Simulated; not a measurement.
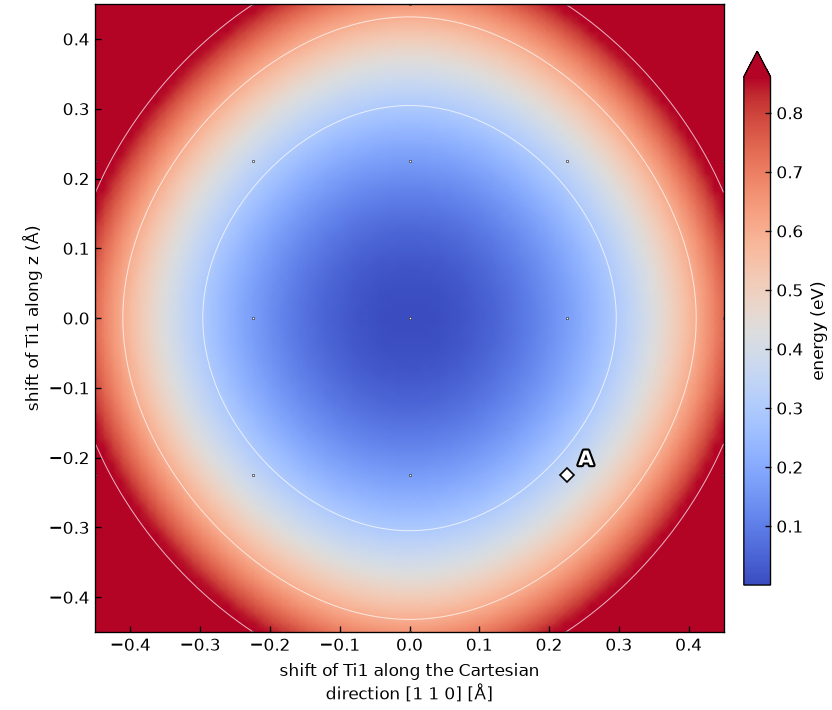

TiAl (Pm-3m, No. 221; 2 atoms in the cell). Atom Ti1 is moved over a plane while all other atoms and the cell stay fixed (its periodic images move with it) (x, y and z along the cube axes). First axis: shift of Ti1 along the Cartesian direction [1 1 0]. Second axis: shift of Ti1 along z. The scan uses a 5 × 5 grid; 9 points were computed and 16 follow by symmetry. Points are written as (first, second). All energies are given in eV per cell relative to the lowest grid point. Level of theory: DFT PBEsol, scalar-relativistic, plane waves, PAW. Settings: cutoff 420 eV, k-mesh 20×20×20, gaussian smearing 0.15 eV, no spin polarisation.

In the figure: a smooth colour map with a few white contour lines, dots at the grid points, one colour for all values above the top of the scale, the point A. Between grid points the surface is interpolated.

Is A at rest? If not, where is it pushed?

A, at (0.225 Å, −0.225 Å), is not a stationary point. The computed force is 2.4 eV/Å in the plane, pointing up and left in the picture (components −1.7 and 1.6 eV/Å).
